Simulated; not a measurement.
# Formation energy of F_i in KAsF₆

An F interstitial, placed in a void with 4 neighbours (F_i) in KAsF₆ (R3̄), in a supercell of 64 atoms. The energies are PBEsol results of an electronic-structure code. Formation energies are given with chemical potentials of the pure elements. For F this is the F-rich limit, where the defect costs the least; other conditions shift all charge states alike. The solid line is the lowest formation energy, dotted lines continue each charge state, and the slope is the charge.

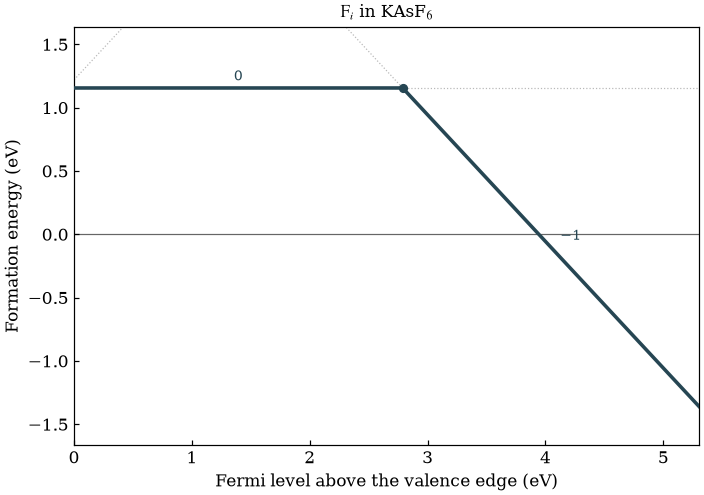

As the Fermi level rises through the gap, the lowest state goes 0 → −1. The transition level is ε(0/−1) = 2.79 eV, counted from the valence edge. ε(+1/0) lies less than 0.2 eV outside the gap, too little to rule it out inside. The formation energy is negative above about 3.9 eV; the crystal would take up the defect until the Fermi level leaves that range.

Charge states from +1 to −1 were run. Only this site was run; in some charge states another one may be lower. Charged states carry corrections for the periodic images and the potential's zero, of up to 0.60 eV. The gap of 5.31 eV is that of PBEsol, which is as a rule too small; with a hybrid functional levels can move by an eV or more too. The host's structure is taken as given; whether KAsF₆ has it at room conditions isn't tested.

Unless a measurement is named, the values are calculated.

Wall times in the study that this comes from, which may hold more runs than are used here, all on 4 threads of Arm Neoverse V1, shared host:

| run | level | formula | atoms | charge | k-mesh | cutoff | runs | wall time |
| --- | --- | --- | --- | --- | --- | --- | --- | --- |
| relaxation of atoms | PBEsol | K8As8F49 | 65 | -1 | 1×1×1 | 420 eV | 1 | 6 min |
| relaxation of atoms | PBEsol, spin-polarised | K8As8F49 | 65 | 0 | 1×1×1 | 420 eV | 1 | 7.3 min |
| relaxation of atoms | PBEsol | K8As8F49 | 65 | +1 | 1×1×1 | 420 eV | 1 | 6.7 min |
| relaxation of atoms | PBEsol, spin-polarised | K8As8F49 | 65 | +1 | 1×1×1 | 420 eV | 1 | 11 min |
| relaxation of atoms and bands | PBEsol | KAsF6 | 8 | 0 | 2×2×2 | 420 eV | 1 | 4.1 s |
| SCF, from a saved state | PBEsol | K8As8F49 | 65 | -1 | 2×2×2 | 420 eV | 1 | 2 min |
| SCF, from a saved state | PBEsol, spin-polarised | K8As8F49 | 65 | 0 | 2×2×2 | 420 eV | 3 | 4.6 to 5 min each |
| SCF and fields at the nuclei, from a saved state | PBEsol, spin-polarised | K8As8F49 | 65 | 0 | 2×2×2 | 420 eV | 1 | 3.4 min |
| SCF, from a saved state | PBEsol | K8As8F49 | 65 | +1 | 2×2×2 | 420 eV | 1 | 100 s |
| SCF and fields at the nuclei, from a saved state | PBEsol, spin-polarised | K8As8F49 | 65 | +1 | 2×2×2 | 420 eV | 1 | 3.7 min |
| SCF and bands | PBEsol | KAsF6 | 8 | 0 | 4×4×4 | 420 eV | 1 | 4.7 s |
| place-levels (post-processing) | PBEsol | K8As8F49 | 65 | 0 | – | – | 1 | 0.45 s |

Each time is that of one step. Some steps read the files of earlier runs, which need not all be listed here.
